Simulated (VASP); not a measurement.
# PbSe: band edges, masses and strain, part 2 of 7

The runs below take PbSe at its given cell and follow the band edges through several levels. The start is a cell from a database of measured crystal structures.

VASP 6.6.1, plane waves and PAW; the level of theory is named at each step.

So far, least gap on mesh and path (eV): step 3 (bands on a dense mesh) 0.202.

## 4. Effective masses

Level of this step: PBEsol; plane waves and PAW (Pb_d, Se) (VASP).

Masses follow from the curvature at each edge; two step lengths test the parabola and the numerical noise.

The input, INCAR:

```
SYSTEM = PbSe
PREC = Accurate
ENCUT = 400
EDIFF = 1E-08
NELM = 100
ISMEAR = 0
SIGMA = 0.02
LREAL = .FALSE.
ALGO = Normal
GGA = PS
NBANDS = 16
LORBIT = 11
LWAVE = .FALSE.
LCHARG = .FALSE.
KPAR = 4
```

The input, POSCAR:

```
PbSe
1.0
    0.0000000000      3.0606500000      3.0606500000
    3.0606500000      0.0000000000      3.0606500000
    3.0606500000      3.0606500000      0.0000000000
Pb Se
1 1
Direct
    0.0000000000      0.0000000000      0.0000000000
    0.5000000000      0.5000000000      0.5000000000
```

The input, KPOINTS:

```
Automatic mesh
0
Gamma
8 8 8
0 0 0
```

The input, KPOINTS_OPT:

```
points round the band edges
26
Reciprocal
  0.5000000000   0.0000000000   0.0000000000 1
  0.5000000000   0.0000000000   0.0000000000 1
  0.5000000000  -0.0038969406  -0.0038969406 1
  0.5000000000   0.0038969406   0.0038969406 1
  0.4961030594   0.0000000000  -0.0038969406 1
  0.5038969406   0.0000000000   0.0038969406 1
  0.4961030594  -0.0038969406   0.0000000000 1
  0.5038969406   0.0038969406   0.0000000000 1
  0.5000000000  -0.0146135273  -0.0146135273 1
  0.5000000000   0.0146135273   0.0146135273 1
  0.4853864727   0.0000000000  -0.0146135273 1
  0.5146135273   0.0000000000   0.0146135273 1
  0.4853864727  -0.0146135273   0.0000000000 1
  0.5146135273   0.0146135273   0.0000000000 1
  0.5000000000  -0.0038969406  -0.0038969406 1
  0.5000000000   0.0038969406   0.0038969406 1
  0.4961030594   0.0000000000  -0.0038969406 1
  0.5038969406   0.0000000000   0.0038969406 1
  0.4961030594  -0.0038969406   0.0000000000 1
  0.5038969406   0.0038969406   0.0000000000 1
  0.5000000000  -0.0146135273  -0.0146135273 1
  0.5000000000   0.0146135273   0.0146135273 1
  0.4853864727   0.0000000000  -0.0146135273 1
  0.5146135273   0.0000000000   0.0146135273 1
  0.4853864727  -0.0146135273   0.0000000000 1
  0.5146135273   0.0146135273   0.0000000000 1
```

PAW data sets: Pb_d and Se (PBE family, release 64).

The run is started by

```bash
$ mpirun -np 4 vasp_std
```

What it wrote:

```text
[... set-up lines as in an earlier step ...]
 entering main loop
       N       E                     dE             d eps       ncg     rms          rms(c)
[... 11 cycles as in an earlier step ...]
DAV:  12    -0.891649876901E+01    0.65427E-07   -0.14628E-06  1264   0.140E-02    0.776E-04
DAV:  13    -0.891649877827E+01   -0.92607E-08   -0.61512E-08  1240   0.314E-03
   1 F= -.89164988E+01 E0= -.89164988E+01  d E =-.675984E-13
 Start KPOINTS_OPT (optional k-point list driver)
k-point batch [1-26\26]
       N       E                     dE             ncg
DAV:   1     0.837031225983E+03   -0.12357E+05      832
DAV:   2    -0.277915771022E+04   -0.36162E+04      984
DAV:   3    -0.301707339733E+04   -0.23792E+03     1080
DAV:   4    -0.302188323697E+04   -0.48098E+01     1096
DAV:   5    -0.302205022073E+04   -0.16698E+00     1160
DAV:   6    -0.302205833488E+04   -0.81142E-02     1232
DAV:   7    -0.302205842065E+04   -0.85764E-04     1120
DAV:   8    -0.302205842158E+04   -0.93488E-06     1256
DAV:   9    -0.302205842159E+04   -0.92527E-08      928
```

Run time: 9.2 s. Hardware: 4 MPI ranks of AMD EPYC 7R43, shared host; peak memory 0.54 GiB.

OUTCAR, selected parts (step 4):

```text
The static configuration has the point symmetry O_h .

 Found     29 irreducible k-points:

   NELECT =      20.0000    total number of electrons

 E-fermi :   5.0015

 k-point     1 :       0.0000    0.0000    0.0000
  band No.  band energies     occupation
    ...
      6      -8.6959      2.00000
      7      -1.4208      2.00000
      8       3.0404      2.00000
      9       3.0404      2.00000
     10       3.0404      2.00000
     11       9.5879      0.00000
     12       9.5879      0.00000
     13       9.5879      0.00000
     14      11.3590      0.00000
     15      11.3590      0.00000
    ...

 k-point     2 :       0.1250    0.0000    0.0000
  band No.  band energies     occupation
    ...
      6      -8.5767      2.00000
      7      -1.8137      2.00000
      8       3.0814      2.00000
      9       3.0814      2.00000
     10       3.3119      2.00000
     11       8.5042      0.00000
     12       8.9093      0.00000
     13       8.9093      0.00000
     14      11.1464      0.00000
     15      11.7045      0.00000
    ...

  Total       -0.1792387     -0.1792387     -0.1792387     -0.0000000      0.0000000      0.0000000
  in kB       -5.0080811     -5.0080811     -5.0080811     -0.0000000      0.0000000      0.0000000
  external PRESSURE =      -5.0080811 kB  Pullay stress =       0.0000000 kB

 POSITION                                       TOTAL-FORCE (eV/Angst)
 -----------------------------------------------------------------------------------
      0.00000      0.00000      0.00000         0.000000     -0.000000      0.000000
      3.06065      3.06065      3.06065        -0.000000      0.000000     -0.000000
 -----------------------------------------------------------------------------------
    total drift:                               -0.000000      0.000000      0.000000

  FREE ENERGIE OF THE ION-ELECTRON SYSTEM (eV)
  ---------------------------------------------------
  free  energy   TOTEN  =        -8.9164987783 eV

  energy  without entropy=       -8.9164987783  energy(sigma->0) =       -8.91649878

[... 10 parts as in an earlier step ...]

[... 4 further parts left out ...]
```

Numbers from this step:

| Quantity | Value |
| --- | --- |
| SCF cycles | 13 |
| bands | 16 |
| irreducible k-points | 29 |
| free energy (TOTEN) | -8.916 eV |
| Fermi energy | 5.002 eV |
| pressure | -0.5008 GPa |

Central differences; holes have negative curvature. Effective masses along the Cartesian axes:

```
edge  band from the gap  direction  step (Å⁻¹)  mass (electron masses)
 VBM                 -1          x       0.008                -0.09242
 VBM                 -1          y       0.008                -0.09242
 VBM                 -1          z       0.008                -0.09242
 VBM                 -1          x        0.03                 -0.1051
 VBM                 -1          y        0.03                 -0.1051
 VBM                 -1          z        0.03                 -0.1051
 CBM                  1          x       0.008                 0.09926
 CBM                  1          y       0.008                 0.09926
 CBM                  1          z       0.008                 0.09926
 CBM                  1          x        0.03                  0.1132
 CBM                  1          y        0.03                  0.1132
 CBM                  1          z        0.03                  0.1132
```

The run ends at a pressure of -0.50 GPa.

## 5. Bands with spin-orbit coupling

This step: PBEsol, spin-orbit coupling; plane waves and PAW (Pb_d, Se) (VASP 6.6.1).

Spin-orbit coupling can split and shift the band edges, more so for heavy elements, so the bands are solved again with spinors.

The input, INCAR:

```
SYSTEM = PbSe
PREC = Accurate
ENCUT = 400
EDIFF = 1E-06
NELM = 100
ISMEAR = 0
SIGMA = 0.02
LREAL = .FALSE.
ALGO = Normal
GGA = PS
LNONCOLLINEAR = .TRUE.
MAGMOM = 0 0 0 0 0 0
NBANDS = 32
GGA_COMPAT = .FALSE.
LASPH = .TRUE.
LSORBIT = .TRUE.
LORBIT = 11
LWAVE = .FALSE.
LCHARG = .FALSE.
KPAR = 4
ISIF = 2
```

POSCAR is that of step 4.

KPOINTS is that of step 4.

The input, KPOINTS_OPT:

```
Line mode
16
Line-mode
Reciprocal
  0.00000000   0.00000000   0.00000000 GAMMA
  0.50000000   0.00000000   0.50000000 X

  0.50000000   0.00000000   0.50000000 X
  0.50000000   0.25000000   0.75000000 W

  0.50000000   0.25000000   0.75000000 W
  0.37500000   0.37500000   0.75000000 K

  0.37500000   0.37500000   0.75000000 K
  0.00000000   0.00000000   0.00000000 GAMMA

  0.00000000   0.00000000   0.00000000 GAMMA
  0.50000000   0.50000000   0.50000000 L

  0.50000000   0.50000000   0.50000000 L
  0.62500000   0.25000000   0.62500000 U

  0.62500000   0.25000000   0.62500000 U
  0.50000000   0.25000000   0.75000000 W

  0.50000000   0.25000000   0.75000000 W
  0.50000000   0.50000000   0.50000000 L

  0.50000000   0.50000000   0.50000000 L
  0.37500000   0.37500000   0.75000000 K

  0.62500000   0.25000000   0.62500000 U
  0.50000000   0.00000000   0.50000000 X
```

The run is started by

```bash
$ mpirun -np 4 vasp_ncl
```

What it wrote:

```text
[... set-up lines as in an earlier step ...]
 entering main loop
       N       E                     dE             d eps       ncg     rms          rms(c)
DAV:   1     0.189120007585E+03    0.18912E+03   -0.78134E+03  1856   0.107E+03
DAV:   2     0.933745696565E+01   -0.17978E+03   -0.17174E+03  1968   0.330E+02
DAV:   3    -0.883879958010E+01   -0.18176E+02   -0.17837E+02  2432   0.125E+02
DAV:   4    -0.953306110835E+01   -0.69426E+00   -0.69342E+00  2136   0.270E+01
DAV:   5    -0.956370684489E+01   -0.30646E-01   -0.30644E-01  2856   0.546E+00    0.258E+00
DAV:   6    -0.934594640149E+01    0.21776E+00   -0.47382E-01  2592   0.611E+00    0.146E+00
DAV:   7    -0.934486721052E+01    0.10792E-02   -0.99092E-02  2328   0.164E+00    0.853E-01
DAV:   8    -0.934527682850E+01   -0.40962E-03   -0.73075E-03  2424   0.996E-01    0.404E-01
DAV:   9    -0.934535754310E+01   -0.80715E-04   -0.61532E-04  2296   0.220E-01    0.127E-01
DAV:  10    -0.934524254026E+01    0.11500E-03   -0.69778E-04  2632   0.281E-01    0.310E-02
DAV:  11    -0.934526082068E+01   -0.18280E-04   -0.89994E-05  2144   0.659E-02    0.122E-02
DAV:  12    -0.934526202550E+01   -0.12048E-05   -0.94812E-06  2712   0.356E-02    0.366E-03
DAV:  13    -0.934526195756E+01    0.67938E-07   -0.16019E-07  1392   0.550E-03
   1 F= -.93452620E+01 E0= -.93452620E+01  d E =-.357602E-11  mag=    -0.0000    -0.0000     0.0000
 Start KPOINTS_OPT (optional k-point list driver)
k-point batch [1-29\160]
       N       E                     dE             ncg
DAV:   1     0.208989153522E+04   -0.92816E+04     1856
DAV:   2    -0.315968235015E+04   -0.52496E+04     1944
DAV:   3    -0.366812970682E+04   -0.50845E+03     2480
DAV:   4    -0.368538363181E+04   -0.17254E+02     2272
DAV:   5    -0.368615355550E+04   -0.76992E+00     2952
DAV:   6    -0.368616040030E+04   -0.68448E-02     2288
DAV:   7    -0.368616064758E+04   -0.24728E-03     2944
DAV:   8    -0.368616064990E+04   -0.23127E-05     2032
DAV:   9    -0.368616065005E+04   -0.15209E-06     1560
[...]
k-point batch [146-160\160]
       N       E                     dE             ncg
DAV:   1     0.827947979613E+04   -0.74300E+04      960
DAV:   2     0.560880347901E+04   -0.26707E+04      960
DAV:   3     0.535686723929E+04   -0.25194E+03     1288
DAV:   4     0.534819962343E+04   -0.86676E+01     1152
DAV:   5     0.534780850831E+04   -0.39112E+00     1504
DAV:   6     0.534780396512E+04   -0.45432E-02     1192
DAV:   7     0.534780383699E+04   -0.12813E-03     1480
DAV:   8     0.534780383567E+04   -0.13132E-05     1032
DAV:   9     0.534780383560E+04   -0.76503E-07      808
```

The job ended after 96 s (4 MPI ranks; peak memory 1.1 GiB; 6.3 min of CPU time).

OUTCAR, selected parts (step 5):

```text
   k-points           NKPTS =     29   k-points in BZ     NKDIM =     29   number of bands    NBANDS=     32

   NELECT =      20.0000    total number of electrons

 E-fermi :   4.8139

 k-point     1 :       0.0000    0.0000    0.0000
  band No.  band energies     occupation
    ...
     16       2.5478      1.00000
     17       3.1821      1.00000
     18       3.1821      1.00000
     19       3.1821      1.00000
     20       3.1821      1.00000
     21       8.1010      0.00000
     22       8.1010      0.00000
     23      10.2684      0.00000
     24      10.2684      0.00000
     25      10.2684      0.00000
    ...

  Total       -0.3044629     -0.3044629     -0.3044629     -0.0000000      0.0000000      0.0000000
  in kB       -8.5069508     -8.5069508     -8.5069508     -0.0000000      0.0000000      0.0000000
  external PRESSURE =      -8.5069508 kB  Pullay stress =       0.0000000 kB

 POSITION                                       TOTAL-FORCE (eV/Angst)
 -----------------------------------------------------------------------------------
      0.00000      0.00000      0.00000         0.000000      0.000000     -0.000000
      3.06065      3.06065      3.06065         0.000000     -0.000000      0.000000
 -----------------------------------------------------------------------------------
    total drift:                               -0.000000      0.000000      0.000000

  FREE ENERGIE OF THE ION-ELECTRON SYSTEM (eV)
  ---------------------------------------------------
  free  energy   TOTEN  =        -9.3452619576 eV

  energy  without entropy=       -9.3452619576  energy(sigma->0) =       -9.34526196

 Spin-Orbit-Coupling matrix elements
 Ion:    1  E_soc:     -0.8554516
 Ion:    2  E_soc:     -0.0491042

 magnetization (x)
# of ion       s       p       d       tot
------------------------------------------
    1        0.000   0.000   0.000   0.000
    2        0.000  -0.000   0.000   0.000
--------------------------------------------------
tot          0.000  -0.000   0.000   0.000

 magnetization (y)
# of ion       s       p       d       tot
------------------------------------------
    1        0.000  -0.000  -0.000   0.000
    2        0.000   0.000   0.000   0.000
--------------------------------------------------
tot          0.000  -0.000  -0.000   0.000

 magnetization (z)
# of ion       s       p       d       tot
------------------------------------------
    1        0.000  -0.000  -0.000   0.000
    2       -0.000  -0.000   0.000  -0.000
--------------------------------------------------
tot          0.000  -0.000  -0.000   0.000

[... 7 parts as in an earlier step ...]

[... 9 further parts left out ...]
```

LASPH is switched on together with spin-orbit coupling, so the change from the scalar run holds both. VASP adds spin-orbit coupling inside the spheres on scalar-relativistic partial waves, which describe the 6p1/2 states imperfectly, so such gaps can be off by a tenth of an eV or more.

This step gave:

| Property | Result |
| --- | --- |
| bands | 32 |
| free energy (TOTEN) | -9.345 eV |
| Fermi energy | 4.814 eV |
| pressure | -0.8507 GPa |
| least gap on mesh and path | 0.1683 eV |
| least direct gap on mesh and path | 0.1683 eV |

The spin moment in the PAW sphere vanishes on all atoms.

On-site spin-orbit energy by atom:

| atom | on-site spin-orbit energy (eV) |
| --- | --- |
| Pb1 | -0.855 |
| Se2 | -0.049 |

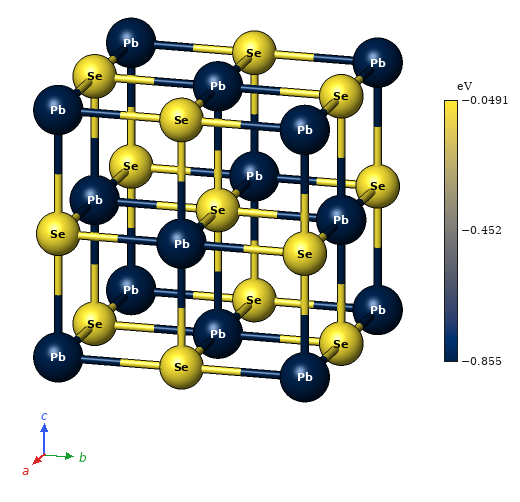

Atoms coloured by on-site spin-orbit energy. Some periodic images of atoms are drawn too.

Electronic bands along the path, in eV, zero at the valence-band top; v1 is the highest filled band, c1 the lowest empty one:

| point | v4 | v3 | v2 | v1 | c1 | c2 | c3 | c4 |
| --- | --- | --- | --- | --- | --- | --- | --- | --- |
| Γ | -1.55 | -1.55 | -1.55 | -1.55 | 3.37 | 3.37 | 5.54 | 5.54 |
| X | -3.35 | -3.35 | -2.90 | -2.90 | 3.77 | 3.77 | 4.84 | 4.84 |
| W | -4.05 | -4.05 | -0.65 | -0.65 | 1.85 | 1.85 | 4.99 | 4.99 |
| K | -2.71 | -2.71 | -2.19 | -2.19 | 3.19 | 3.19 | 4.24 | 4.24 |
| Γ | -1.55 | -1.55 | -1.55 | -1.55 | 3.37 | 3.37 | 5.54 | 5.54 |
| L | -1.22 | -1.22 | 0.00 | 0.00 | 0.17 | 0.17 | 1.51 | 1.51 |
| U | -2.71 | -2.71 | -2.19 | -2.19 | 3.19 | 3.19 | 4.24 | 4.24 |
| W | -4.05 | -4.05 | -0.65 | -0.65 | 1.85 | 1.85 | 4.99 | 4.99 |
| L | -1.22 | -1.22 | 0.00 | 0.00 | 0.17 | 0.17 | 1.51 | 1.51 |
| K | -2.71 | -2.71 | -2.19 | -2.19 | 3.19 | 3.19 | 4.24 | 4.24 |
| jump to U | -2.71 | -2.71 | -2.19 | -2.19 | 3.19 | 3.19 | 4.24 | 4.24 |
| X | -3.35 | -3.35 | -2.90 | -2.90 | 3.77 | 3.77 | 4.84 | 4.84 |

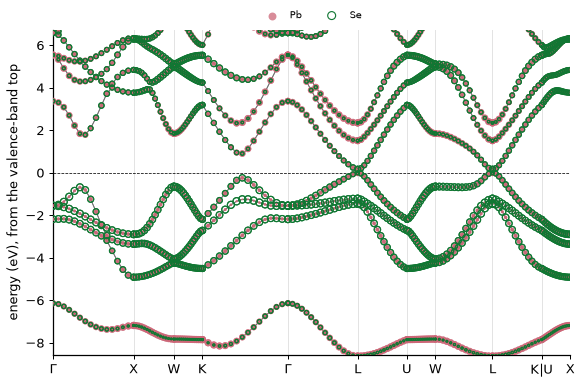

Electronic bands along the path; dots are coloured as in the legend, and their area grows with the weight.

(Continued in part 3 of 7.)

[Lines on the potential files, build, host, timing and source positions are cut from VASP's logs without a mark.]

[Logs are printed without paths, hosts, clocks, repeated set-up lines and the standing remarks that a program may print on its own settings, such as how far it seeks lower states.]

[Hosts, paths, dates, database ids (printed as entryN), source tags and the programs' standing remarks are cut or masked in the printed files.]

[In band tables of VASP the shares of atoms and orbitals are scaled to a sum of 1 inside the atoms' spheres.]
